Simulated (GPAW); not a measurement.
# X-ray absorption near the N K edge of Ti₃AlN

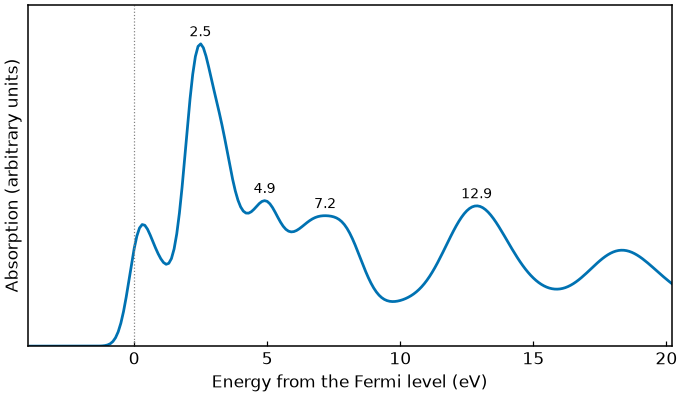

Ti₃AlN (space group Pm3̄m, No. 221); a = 4.117 Å. The absorbing N atom has six Ti at 2.06 Å as nearest neighbours. GPAW gave the spectrum, with LDA and dipole transitions into the empty bands. One of the 20 atoms of the repeated cell carries a core hole, and the excited electron sits in the lowest empty state. The lines are broadened by a Gaussian of 0.9 eV full width that widens to 3.5 eV at 25 eV.

Since the electron starts in a 1s level, only empty states of p character at the N atom show. The curve peaks 2.5 eV above the Fermi level, with others at 0.3 eV, 4.9 eV, 7.2 eV, 12.9 eV and 18.3 eV (40 %, 48 %, 43 %, 46 % and 32 % of its height). Only 7.1 Å part a hole from its images, so a larger cell could change the shape somewhat. The run says nothing on whether this crystal structure is the stable one.

Unless a measurement is named, the values are calculated.

Run times and hardware (GPAW, LDA, Ti3AlN, cutoff 500 eV), all on 4 MPI ranks of Arm Neoverse V2, shared host:

| run | atoms | k-mesh | spectrum's k-mesh | empty bands | core hole | wall time |
| --- | --- | --- | --- | --- | --- | --- |
| SCF | 5 | 6×6×6 | – | – | – | 12 s |
| core-level spectrum | 20 | 4×4×4 | 5×5×5 | 229 | XCH | 10 min |
